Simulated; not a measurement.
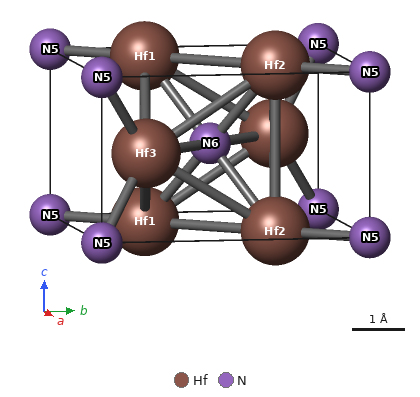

The structure as given in the input (ball-and-stick view of the cell of the calculation, seen slightly off an axis; atoms are numbered from 1 in the order of the input).

# Run report: Hf2N, single-point calculation

Hf2N (P4₂/mnm, 6 atoms in the cell), computed with DFT r2SCAN, scalar-relativistic, plane waves, PAW, no spin polarisation.

The structure derives from a Materials Project entry. It belongs to a series of runs on one base structure; here: the database's cell and atoms. Figures and captions count atoms from 1; the log counts them from 0 in places.

**Log**
```
Engine: dft, aarch64-unknown-linux-gnu
Pseudopotentials: kind: paw
Pseudopotential: Hf, paw, valence charge 26, recommended cutoff 500 eV (meta_gga), Hf.paw
Pseudopotential: N, paw, valence charge 5, recommended cutoff 500 eV (meta_gga), N.paw
Functional definition: r2SCAN
  parameter k0 = 0.174
  parameter k1 = 0.065
  parameter a1 = 4.9479
  exchange = r2scan_x(k0 = k0, k1 = k1, a1 = a1)
  correlation = r2scan_c
Crystal: 6 atoms, lattice volume = 91.522 Å³
Basis set: ecut = 500 eV, 2343 PW (Γ), exchange–correlation on 160×160×96 points (64 copies of the dense FFT grid, shifted against one another)
Bands: 69, of which v1, the nominal top of the filled ones, is band 57 counted from 1 (56 counted from 0)
Symmetry: 16 space group operations
Space group: P42/mnm (ITA 136), of the structure as read, at distance tolerance 4.5e-5 Å
k-points: 105 of 768
Non-local potential: Hf, projectors of the file, l = 0: 3, l = 1: 2, l = 2: 2, l = 3: 3
Non-local potential: N, projectors of the file, l = 0: 2, l = 1: 2, l = 2: 1
PAW form: soft (Blöchl's): semilocal exchange-correlation on the pseudo side does not see the compensation charge
PAW frozen core: Hf, regenerated for the run's functional (the file was generated under x = pbe(κ = 0.804, μ = 0.2195149727645171), c = pbe(β = 0.06672455060314922))
PAW frozen core: N, regenerated for the run's functional (the file was generated under x = pbe(κ = 0.804, μ = 0.2195149727645171), c = pbe(β = 0.06672455060314922))
PAW one-centre angular grid: Hf, 974 points (default); XC on 160 Gauss nodes
PAW one-centre angular grid: N, 302 points (default); XC on 160 Gauss nodes
Initial density: superposition of atomic densities (neutral atoms: chi_scale 0, normalization atom), corrected by the library's trained network
Initial wavefunctions: pseudopotential atomic-orbital guess
Functional: x = r2scan, c = r2scan; τ floored in thin density (d = 2e-4 eV/Å³)
SCF iter   1: F=—  HF=-63709.838138 eV  |F-HF|=—  |Δ(HF+E_count)|=         —  Δρ=1.36e-2  dr2=1.44e-1  dr2_τ=3.41e-1  ethr=1.77e-3  ⟨swp⟩=4.5  Hψ=21108  notcnv=0  defer=137
preconditioner: auto → Kerker (q_TF=auto, 2.830 Å⁻¹)  [metal: Δε(μ)=0.019 eV  Ē_g=18.804 eV  σ=0.100 eV  W_gap=0.10  n_scr=38 (ndim 8)  ℏωp=40.0 eV  f_vac=0.000  D(μ)=2.44/eV (n_scr^D=10)]
SCF iter   2: F=—  HF=-63709.964552 eV  |F-HF|=—  |Δ(HF+E_count)|=   1.26e-1  Δρ=7.67e-3  dr2=5.46e-2  dr2_τ=4.01e-3  ethr=1.26e-4  ⟨swp⟩=2.0  Hψ=15107  notcnv=0  defer=538
SCF iter   3: F=—  HF=-63709.962195 eV  |F-HF|=—  |Δ(HF+E_count)|=   2.36e-3  Δρ=5.14e-3  dr2=1.76e-2  dr2_τ=1.32e-3  ethr=4.79e-5  ⟨swp⟩=2.0  Hψ=10722  notcnv=0  defer=538
SCF iter   4: F=—  HF=-63709.965806 eV  |F-HF|=—  |Δ(HF+E_count)|=   3.61e-3  Δρ=2.59e-3  dr2=5.82e-3  dr2_τ=2.45e-4  ethr=1.54e-5  ⟨swp⟩=1.2  Hψ=6738  notcnv=0  defer=538
SCF iter   5: F=—  HF=-63709.966557 eV  |F-HF|=—  |Δ(HF+E_count)|=   7.51e-4  Δρ=5.91e-4  dr2=2.85e-4  dr2_τ=9.22e-6  ethr=5.10e-6  ⟨swp⟩=2.0  Hψ=11007  notcnv=0  defer=538
SCF iter   6: F=—  HF=-63709.966654 eV  |F-HF|=—  |Δ(HF+E_count)|=   9.75e-5  Δρ=1.51e-4  dr2=2.25e-5  dr2_τ=5.40e-7  ethr=2.50e-7  ⟨swp⟩=2.0  Hψ=11014  notcnv=0  defer=538
SCF iter   7: F=—  HF=-63709.966664 eV  |F-HF|=—  |Δ(HF+E_count)|=   9.55e-6  Δρ=2.01e-5  dr2=8.38e-7  dr2_τ=2.90e-8  ethr=1.97e-8  ⟨swp⟩=2.0  Hψ=11087  notcnv=0  defer=538
SCF iter   8: F=-63709.966663 eV  HF=-63709.966663 eV  |F-HF|=3.36e-8  |Δ(HF+E_count)|=   2.85e-7  Δρ=1.09e-5  dr2=9.55e-8  dr2_τ=1.48e-8  ethr=8.77e-11  ⟨swp⟩=8.2  Hψ=35503  notcnv=0
SCF 1 converged in 8 iterations: F = -63709.966663 eV  dr2 = 9.55e-8
  greatest PAW one-centre occupation: 0.998 electrons in one spin orbital (limit 2), on the Hf atom at site 3 (counted from 0), in its partial waves of l = 3
```

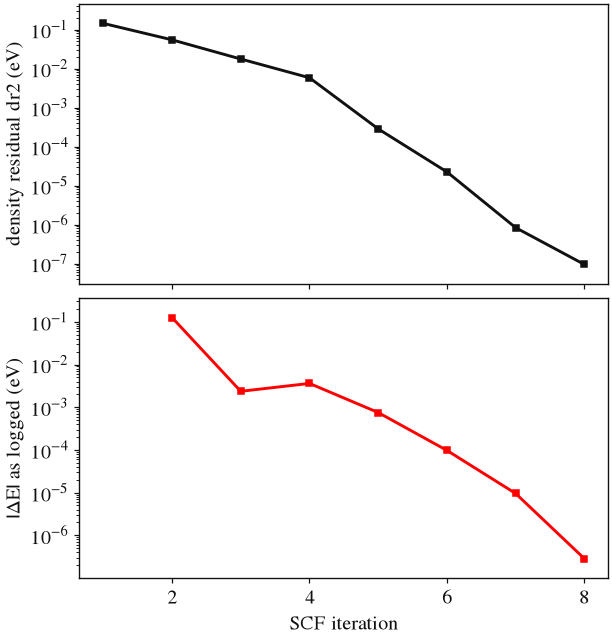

Convergence of the self-consistent field: density residual dr2 and size of the energy change against the SCF iteration. The residual falls at every step.

```
SCF converged after 8 iterations
Free energy (F): -63709.966663 eV
Harris-Foulkes:  -63709.966663 eV  (|F-HF|=3.36e-8)
Internal energy: -63709.954683 eV  (E = F + TS)
E sigma→0 (E₀):  -63709.960673 eV
Entropy (-TS):   -0.011981 eV (-1.997 meV/atom)
Fermi energy:    21.103643 eV
--- Per-component energies (eV) ---
  E_band       = 323.907709
  E_kinetic    = 1964.369099
  E_local      = -19963.161922  (includes V_loc(G=0)·N_el)
  E_nonlocal   = -4903.840963
  E_hartree    = 9429.908728
  E_xc         = -1255.786681
  E_vxc        = -1346.429646  (∫ρ·V_xc dr)
  E_paw        = -28066.282428  (= ΣΔE_a)
  E_vpaw       = 5645.783785  (= ΣTr[D̂ρ^β])
  E_aug_tail   = 0.000031  (compensation charges beyond the density's cutoff)
  E_vtau       = 67.372485  (kinetic-family band-sum trace: ∫τ·v_τ [+ j·A + Jᵃ·Aᵃ] dr)
  E_ewald      = -20916.387504
  E_core_change = 1.226958  (= ΣΔE_core)
  E_smearing   = -0.011981  (= −TS)
  E_closure    = -0.000000  (closes the sum)
  Σ components = -63709.966663   (vs F -63709.966663, Δ=0.00e0)
--- Forces (eV/Å), atoms counted from 1 ---
  atom   1  Hf    -0.01196931    -0.01196931    -0.00000000
  atom   2  Hf     0.01196931     0.01196931     0.00000000
  atom   3  Hf    -0.01196931     0.01196931     0.00000000
  atom   4  Hf     0.01196931    -0.01196931    -0.00000000
  atom   5  N      0.00000000    -0.00000000     0.00000000
  atom   6  N      0.00000000     0.00000000     0.00000000
  max |Σ_I F_I| component: 5.20e-17 eV/Å
--- Stress (GPa, compression-positive) ---
        1.401634      -0.000000      -0.000000
       -0.000000       1.401634      -0.000000
       -0.000000      -0.000000       1.527612
  P = ⅓ Tr σ = 1.4436 GPa (14.436 kbar)
--- Band table (eV; the first three rows and the last of 105) ---
  k-point 0: bands = ["-42.4712", "-42.4030", "-42.4030", "-42.3730", "-11.3012", "-10.8181", "-10.7361", "-10.7361", "-10.5011", "-10.3443", "-10.2625", "-10.2625", "-10.1519", "-10.1519", "-10.1392", "-10.1245", "3.7944", "5.5487", "9.1068", "9.1155", "9.1155", "9.1359", "9.1500", "9.1587", "9.1587", "9.1628", "9.1628", "9.1635", "9.1669", "9.1709", "9.1709", "9.1717", "9.1724", "9.1877", "9.1905", "9.1905", "9.1979", "9.2003", "9.2003", "9.2019", "9.2060", "9.2269", "9.2276", "9.2380", "9.2380", "9.2603", "14.0257", "14.0257", "15.2686", "15.9695", "16.2938", "16.2938", "17.3385", "18.8423", "20.6709", "22.0954", "22.2340", "22.2340", "22.2608", "22.8921", "23.0747", "23.0747", "24.1069", "24.3079", "24.4824", "24.4824", "27.4461", "27.4461", "27.9823"]
  k-point 1: bands = ["-42.4684", "-42.4019", "-42.4019", "-42.3735", "-11.2830", "-10.8042", "-10.7237", "-10.7237", "-10.5223", "-10.3563", "-10.2915", "-10.2915", "-10.1767", "-10.1575", "-10.1575", "-10.1340", "3.8508", "5.5385", "9.1098", "9.1188", "9.1188", "9.1386", "9.1489", "9.1541", "9.1541", "9.1616", "9.1616", "9.1634", "9.1659", "9.1705", "9.1733", "9.1763", "9.1763", "9.1886", "9.1886", "9.1908", "9.1963", "9.2021", "9.2021", "9.2026", "9.2092", "9.2251", "9.2261", "9.2353", "9.2353", "9.2576", "14.1512", "14.1512", "15.0163", "16.2634", "16.2981", "16.2981", "17.1969", "18.9691", "20.5878", "21.6375", "21.6375", "21.8087", "22.4536", "23.0806", "23.6028", "23.6028", "24.2237", "24.4292", "24.4292", "24.5491", "27.5445", "27.5445", "27.7444"]
  k-point 2: bands = ["-42.4603", "-42.3988", "-42.3988", "-42.3753", "-11.2310", "-10.7640", "-10.6879", "-10.6879", "-10.5776", "-10.3966", "-10.3678", "-10.3678", "-10.2746", "-10.1767", "-10.1767", "-10.1624", "4.0063", "5.5021", "9.1187", "9.1282", "9.1282", "9.1450", "9.1450", "9.1461", "9.1474", "9.1580", "9.1633", "9.1633", "9.1659", "9.1715", "9.1779", "9.1804", "9.1804", "9.1879", "9.1879", "9.1918", "9.1935", "9.2043", "9.2052", "9.2052", "9.2105", "9.2237", "9.2273", "9.2283", "9.2283", "9.2498", "14.4935", "14.4935", "14.6508", "16.3046", "16.3046", "16.7906", "16.8267", "19.3035", "20.3722", "20.8409", "20.8409", "21.3159", "22.7463", "23.6087", "24.2252", "24.2252", "24.2839", "24.2839", "24.4569", "25.2405", "27.3198", "27.7019", "27.7502"]
  k-point 104: bands = ["-42.4031", "-42.4031", "-42.3875", "-42.3875", "-11.1308", "-11.1308", "-10.8961", "-10.8961", "-10.3921", "-10.3921", "-10.3726", "-10.3726", "-10.3584", "-10.3584", "-10.2319", "-10.2319", "4.8729", "4.8729", "9.1393", "9.1393", "9.1599", "9.1599", "9.1607", "9.1607", "9.1643", "9.1643", "9.1647", "9.1647", "9.1656", "9.1656", "9.1763", "9.1763", "9.1893", "9.1893", "9.1902", "9.1902", "9.1970", "9.1970", "9.2033", "9.2033", "9.2073", "9.2073", "9.2098", "9.2098", "9.2376", "9.2376", "15.0399", "15.0399", "15.3892", "15.3892", "15.9102", "15.9102", "19.2324", "19.2324", "20.3211", "20.3211", "20.3414", "20.3414", "22.3946", "22.3946", "24.0491", "24.0491", "25.9765", "25.9765", "27.0304", "27.0304", "27.6231", "27.6231", "28.0791"]
--- Löwdin populations: 6 sites ---
  site symbol       q [e]
     0     Hf     25.5923
     1     Hf     25.5923
     2     Hf     25.5923
     3     Hf     25.5923
     4      N      5.6316
     5      N      5.6316
  spilling = 0.003224 (of n_electrons = 114.000000)
```

**File populations.tsv**
```
# site	symbol	l	j	q
# orbitals = lowdin
# n_electrons = 114.000000
# spilling = 0.003224
0	Hf	0_5S	-	1.954011
0	Hf	0_6S	-	0.625560
0	Hf	1_5P	-	5.980620
0	Hf	2_5D	-	3.039653
0	Hf	3_4F	-	13.992468
1	Hf	0_5S	-	1.954011
1	Hf	0_6S	-	0.625560
1	Hf	1_5P	-	5.980620
1	Hf	2_5D	-	3.039653
1	Hf	3_4F	-	13.992468
2	Hf	0_5S	-	1.954011
2	Hf	0_6S	-	0.625560
2	Hf	1_5P	-	5.980620
2	Hf	2_5D	-	3.039653
2	Hf	3_4F	-	13.992468
3	Hf	0_5S	-	1.954011
3	Hf	0_6S	-	0.625560
3	Hf	1_5P	-	5.980620
3	Hf	2_5D	-	3.039653
3	Hf	3_4F	-	13.992468
4	N	0_2S	-	1.450872
4	N	1_2P	-	4.180741
5	N	0_2S	-	1.450872
5	N	1_2P	-	4.180741
```

The run was set up as follows.

**The input**
```yaml
crystal:
  lattice:
    - [5.31312402, 0.0, 0.0]
    - [0.0, 5.31312402, 0.0]
    - [0.0, 0.0, 3.24209839]
  atoms:
    - { symbol: Hf, position: [0.29553637, 0.29553637, 0.0] }
    - { symbol: Hf, position: [0.70446363, 0.70446363, 0.0] }
    - { symbol: Hf, position: [0.79553637, 0.20446363, 0.5] }
    - { symbol: Hf, position: [0.20446363, 0.79553637, 0.5] }
    - { symbol: "N", position: [0.0, 0.0, 0.0] }
    - { symbol: "N", position: [0.5, 0.5, 0.5] }
basis:
  ecutwfc: 500
kpoints:
  mp_grid: { grid: [8, 8, 12] }
hamiltonian:
  xc: r2scan
scf:
  occupations: { method: gaussian, width: 0.1 }
output:
  forces: true
  stress: true
  eigenvalues: true
  populations: true
```

Launched with:
```bash
dft run input.yaml --threads 1 --pin off --max-ram 2560MiB --backend cpu --events-out ev --progress --plain --runs-dir out
```

**Results in brief**

| quantity | value |
| --- | --- |
| outcome | converged |
| space group (tolerance 0.01 Å) | P4₂/mnm (136) |
| electrons treated | 114 |
| free energy | −63709.9667 eV |
| Fermi energy | 21.104 eV |
| gap on the k-point mesh | none (metallic) |
| pressure | 1.44 GPa |
| largest force (length of the vector) | 0.017 eV/Å |
| hardware | 1 thread of Arm Neoverse V2, 24 GiB of memory available, shared host |
| wall time | 99 s |
| peak memory | 0.88 GiB |

**Remarks**

Spin–orbit coupling is left out, which matters for Hf.
